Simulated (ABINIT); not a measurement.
# A GW chain in ABINIT: ZrSe2 (P-3m1)

Aim: the G0W0 gap of ZrSe2 (P-3m1) on PBE, step by step.

Main program and level: ABINIT 10.8.3; PBE and many-body steps on it, plane waves.

**What was measured.**

- Gap 1.2 eV: fundamental indirect gap, quoted from earlier experiment; bulk crystal (quoted in “Stress-Tuned Optical Transitions in Layered 1T-MX2 (M= Hf, Zr, Sn; X= S, Se) Crystals”, 2022, arxiv:2210.12074).

## 1. The starting structure

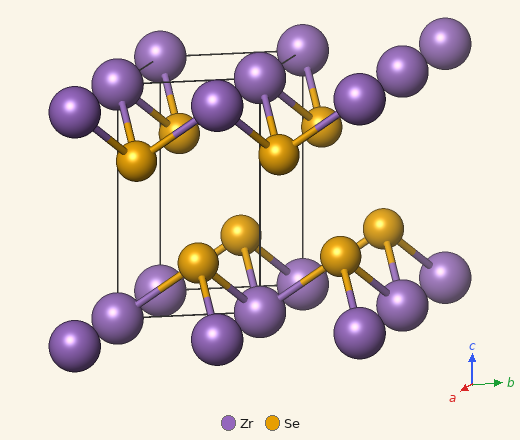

The cell as given, slightly off an axis (zirconium purple, selenium orange). 2×2×1 cells are drawn. Bonds to atoms that aren't drawn are left out. Some periodic images of atoms are drawn too.

 The runs that relaxed it are not among those shown.

## 2. Ground state

This step: ABINIT 10.8.3; DFT, PBE, plane waves, norm-conserving pseudopotentials.

The ground-state density comes first.

run.abi

```
acell 3*1.0 Angstrom
rprim 
  3.765999999623 0.000000000087 0.000000000000
  -1.882999999887 3.261451670282 0.000000000000
  0.000000000000 0.000000000000 6.150000000000
ntypat 2
znucl 40 34
natom 3
typat 1 2 2
xred 
  -0.000000000000 -0.000000000000 0.000000000000
  0.666666666667 0.333333333333 0.741954167627
  0.333333333333 0.666666666667 0.258045832373
pp_dirpath "pseudos"
pseudos "Zr.upf, Se.upf"
ecut 48
ngkpt 6 6 4
nshiftk 1
shiftk 0 0 0
kptopt 1
chksymbreak 0
nband 35
occopt 1
tolvrs 1e-10
nstep 60
prtwf 0
optforces 0
optstress 0
indata_prefix "in"
outdata_prefix "out"
tmpdata_prefix "tmp"
```

Run with:

```sh
> OMP_NUM_THREADS=1 mpirun -n 4 abinit run.abi > log
```

Numbers of over 12 decimals in the logs are rounded to 6 here.

Output:

```text
.Version 10.8.3 of ABINIT. v10.8.2 released Aug 2026.

 Symmetries : space group P-3 m 1 (#164); Bravais hP (primitive hexag.)
================================================================================
 Values of the parameters that define the memory need of the present run
     intxc =       0    ionmov =       0      iscf =       7    lmnmax =       6
     lnmax =       6     mgfft =      75  mpssoang =       3    mqgrid =    3625
     natom =       3  nloc_mem =       1    nspden =       1   nspinor =       1
    nsppol =       1      nsym =      12    n1xccc =    2501    ntypat =       2
    occopt =       1   xclevel =       2
-    mband =          35        mffmem =           1         mkmem =           6
       mpw =        8118          nfft =      172800          nkpt =          24
================================================================================
  Rough estimation (10% accuracy) of disk space for files :
================================================================================

--------------------------------------------------------------------------------
------------- Echo of variables that govern the present computation ------------
--------------------------------------------------------------------------------
 -outvars: echo values of preprocessed input variables --------
            acell      1.8897261259E+00  1.8897261259E+00  1.8897261259E+00 Bohr

      chksymbreak           0
             ecut      4.80000000E+01 Hartree
-          fftalg         312

              ixc     -101130
              kpt      0.00000000E+00  0.00000000E+00  0.00000000E+00
                       1.66666667E-01  0.00000000E+00  0.00000000E+00
                       3.33333333E-01  0.00000000E+00  0.00000000E+00
                       5.00000000E-01  0.00000000E+00  0.00000000E+00
                       1.66666667E-01  1.66666667E-01  0.00000000E+00
                       3.33333333E-01  1.66666667E-01  0.00000000E+00
                       3.33333333E-01  3.33333333E-01  0.00000000E+00
                       0.00000000E+00  0.00000000E+00  2.50000000E-01
                       1.66666667E-01  0.00000000E+00  2.50000000E-01
   [... 13 further rows ...]
                       3.33333333E-01  1.66666667E-01  5.00000000E-01
                       3.33333333E-01  3.33333333E-01  5.00000000E-01
         kptrlatt        6    0    0      0    6    0      0    0    4
          kptrlen      4.27002515E+01
P           mkmem           6
            natom           3
            nband          35
            ngfft          48      48      75
             nkpt          24
            nstep          60
             nsym          12
           ntypat           2
              occ      2.000000  2.000000  2.000000  2.000000  2.000000  2.000000
                       2.000000  2.000000  2.000000  2.000000  2.000000  2.000000
                       2.000000  2.000000  2.000000  2.000000  2.000000  2.000000
                       2.000000  2.000000  2.000000  2.000000  2.000000  2.000000
                       2.000000  2.000000  2.000000  2.000000  2.000000  2.000000
                       0.000000  0.000000  0.000000  0.000000  0.000000
        optforces           0
        optstress           0
            prtwf           0
            rprim      3.7659999996E+00  8.7000000000E-11  0.0000000000E+00
[...]
spgroup         164

           tolvrs      1.00000000E-10

             xred      0.0000000000E+00  0.0000000000E+00  0.0000000000E+00
[...]
znucl       40.00000   34.00000

================================================================================

 chkinp: Checking input parameters for consistency.

================================================================================
== DATASET  1 ==================================================================
-   mpi_nproc: 4, omp_nthreads: 1 (-1 if OMP is not activated)

--- !DatasetInfo
iteration_state: {dtset: 1, }
dimensions: {natom: 3, nkpt: 24, mband: 35, nsppol: 1, nspinor: 1, nspden: 1, mpw: 8118, }
cutoff_energies: {ecut:  48.0, pawecutdg:  -1.0, }
electrons: {nelect:   6.00000000E+01, charge:   0.00000000E+00, occopt:   1.00000000E+00, tsmear:   1.00000000E-02, }

 Real(R)+Recip(G) space primitive vectors, cartesian coordinates (Bohr,Bohr^-1):
 R(1)=  7.1167086  0.0000000  0.0000000  G(1)=  0.1405144  0.0811260  0.0000000
 R(2)= -3.5583543  6.1632504  0.0000000  G(2)=  0.0000000  0.1622520  0.0000000
 R(3)=  0.0000000  0.0000000 11.6218157  G(3)=  0.0000000  0.0000000  0.0860451
 Unit cell volume ucvol=  5.0975674E+02 bohr^3
 Angles (23,13,12)=  9.00000000E+01  9.00000000E+01  1.20000000E+02 degrees

 getcut: wavevector=  0.0000  0.0000  0.0000  ngfft=  48  48  75
         ecut(hartree)=     48.000   => boxcut(ratio)=   2.04161

--- Pseudopotential description ------------------------------------------------
- Zr Generated using ONCVPSP code by D. R. Hamann
- 40.00000  12.00000  171031                  znucl, zion, pspdat
12 -101130 2 -1 1622                          pspcod,pspxc,lmax,lloc,mmax
     nproj     2     2     2
  pspatm : epsatm=   18.79874225
         --- l  ekb(1:nproj) -->
[...]
pspatm: atomic psp has been read  and splines computed

- Se Generated using ONCVPSP code by D. R. Hamann
- 34.00000  24.00000  171031                  znucl, zion, pspdat
12 -101130 2 -1 1214                          pspcod,pspxc,lmax,lloc,mmax
     nproj     2     2     2
  pspatm : epsatm=   25.39064422
         --- l  ekb(1:nproj) -->
[...]
pspatm: atomic psp has been read  and splines computed

   4.17480184E+03                                ecore*ucvol(ha*bohr**3)
--------------------------------------------------------------------------------

_setup2: Arith. and geom. avg. npw (full set) are    8099.090    8099.081

================================================================================

--- !BeginCycle
iteration_state: {dtset: 1, }
solver: {iscf: 7, nstep: 60, nline: 4, wfoptalg: 0, }
tolerances: {tolvrs: 1.00E-10, }

     iter   Etot(hartree)      deltaE(h)  residm     vres2
 ETOT  1  -723.37748183420    -7.234E+02 2.333E+00 8.077E+02
 ETOT  2  -727.09089003931    -3.713E+00 4.366E-02 2.801E+03
 ETOT  3  -727.25201958678    -1.611E-01 1.137E-01 4.784E+02
 ETOT  4  -727.28847281423    -3.645E-02 3.372E-02 4.158E+01
 ETOT  5  -727.29252990988    -4.057E-03 9.574E-03 5.635E-02
 ETOT  6  -727.29251782382     1.209E-05 4.859E-03 3.257E-01
 ETOT  7  -727.29253632149    -1.850E-05 2.500E-03 5.493E-03
 ETOT  8  -727.29253597383     3.477E-07 6.172E-03 1.291E-02
 ETOT  9  -727.29253678310    -8.093E-07 3.735E-03 2.467E-05
 ETOT 10  -727.29253678383    -7.324E-10 3.240E-03 7.630E-06
 ETOT 11  -727.29253678412    -2.835E-10 1.016E-03 2.772E-08
 ETOT 12  -727.29253678411     3.183E-12 7.040E-04 1.957E-09
 ETOT 13  -727.29253678412    -9.095E-13 1.982E-04 9.339E-11

 At SCF step   13       vres2   =  9.34E-11 < tolvrs=  1.00E-10 =>converged.

--- !ResultsGS
iteration_state: {dtset: 1, }
comment   : Summary of ground state results
lattice_vectors:
- [  7.1167086,   0.0000000,   0.0000000, ]
- [ -3.5583543,   6.1632504,   0.0000000, ]
- [  0.0000000,   0.0000000,  11.6218157, ]
lattice_lengths: [   7.11671,    7.11671,   11.62182, ]
lattice_angles: [ 90.000,  90.000, 120.000, ] # degrees, (23, 13, 12)
lattice_volume:   5.0975674E+02
convergence: {deltae: -9.095E-13, res2:  9.339E-11, residm:  1.982E-04, diffor:  0.000E+00, }
etotal    :  -7.27292537E+02
entropy   :   0.00000000E+00
fermie    :   2.30515940E-01
cartesian_stress_tensor: null
pressure_GPa: null
xred      :
- [  0.0000E+00,   0.0000E+00,   0.0000E+00, Zr]
- [  6.6667E-01,   3.3333E-01,   7.4195E-01, Se]
- [  3.3333E-01,   6.6667E-01,   2.5805E-01, Se]
cartesian_forces: null
force_length_stats: {min: null, max: null, mean: null, }

 Integrated electronic density in atomic spheres:
 ------------------------------------------------
 Atom  Sphere_radius  Integrated_density
[...]
3        2.00000         21.27608095
================================================================================

 ----iterations are completed or convergence reached----

 Mean square residual over all n,k,spin=   25.955E-08; max=  19.818E-05
 reduced coordinates (array xred) for    3 atoms
       0.000000000000      0.000000000000      0.000000000000
       0.666666666667      0.333333333333      0.741954167627
       0.333333333333      0.666666666667      0.258045832373
 rms dE/dt=  0.0000E+00; max dE/dt=  0.0000E+00; dE/dt below (all hartree)
    1       0.000000000000      0.000000000000      0.000000000000
    2       0.000000000000      0.000000000000      0.000000000000
    3       0.000000000000      0.000000000000      0.000000000000

 cartesian coordinates (angstrom) at end:
    1      0.000000     0.000000     0.000000
    2      1.883000     1.087151     4.563018
    3     -5.033e-11     2.174301     1.586982
 length scales=  1.889726125908  1.889726125908  1.889726125908 bohr
              =  1.000000000000  1.000000000000  1.000000000000 angstroms
 prteigrs : about to open file out_EIG
 Fermi (or HOMO) energy (hartree) =   0.23052   Average Vxc (hartree)=  -0.37181
 Eigenvalues (hartree) for nkpt=  24  k points:
 kpt#   1, nband= 35, wtk=  0.00694, kpt=  0.0000  0.0000  0.0000 (reduced coord)
  -7.38959   -7.38959   -5.16545   -5.16545   -5.16527   -5.16527   -5.16527   -5.16527
  -1.59002   -1.49698   -1.49698   -1.49697   -1.49697   -1.49678   -1.49678   -1.49660
  -1.49660   -1.49660   -1.49660   -0.78338   -0.77907   -0.77907   -0.25896   -0.21178
   0.05188    0.13280    0.13280    0.22931    0.22931    0.23052    0.26812    0.26812
   0.28133    0.38234    0.38235
 prteigrs : prtvol=0 or 1, do not print more k-points.

--- !EnergyTerms
iteration_state     : {dtset: 1, }
comment             : Components of total free energy in Hartree
kinetic             :  3.06782156407327E+02
hartree             :  2.95994926416129E+02
xc                  : -6.77224922427878E+01
Ewald energy        : -3.18931635746135E+02
psp_core            :  8.18979225851587E+00
local_psp           : -7.83761334832308E+02
non_local_psp       : -1.67843949044857E+02
total_energy        : -7.27292536784116E+02
total_energy_eV     : -1.97906381322519E+04
band_energy         : -1.28616469839681E+02

== END DATASET(S) ==============================================================
================================================================================

 -outvars: echo values of variables after computation  --------
           etotal     -7.2729253678E+02
            nband          35
             nkpt          24
          spgroup         164
 [... the other variables as echoed above ...]

 Calculation completed.
```

Run time: 86 s. Hardware: 4 MPI ranks of Arm Neoverse V1, shared host; peak memory 0.49 GiB.

This step gave:

```yaml
total_energy: -19790.6381 eV
gap: 0.1937 eV
k_of_the_valence_top: 0, 0, 0
k_of_the_conduction_bottom: 0.5, 0, 0.5
least_direct_gap: 1.023 eV
```

The gap is indirect, with the least direct gap 0.83 eV higher.

(Part 1 of 3 ends here.)

[Paths, hosts, dates, memory and timing lines, banners, echoed tables and standing remarks are left out of the program output.]

[Logs are printed without paths, hosts, clocks, repeated set-up lines and the standing remarks that a program may print on its own settings, such as how far it seeks lower states.]

[Runs of the session that timed out or met a known fault of the program may be left out.]

[Hosts, paths, dates, database ids (printed as entryN), source tags and the programs' standing remarks are cut or masked in the printed files.]

[G0W0 gaps are taken among the corrected bands and points alone; a level outside them can change the order at an edge.]

[Where the unnamed code stands beside ABINIT at settings called matched, ABINIT's density can come from a denser mesh and the files from another edition; pairs whose starting gaps differed by over 0.03 eV were left out, so agreement reads better than it is.]
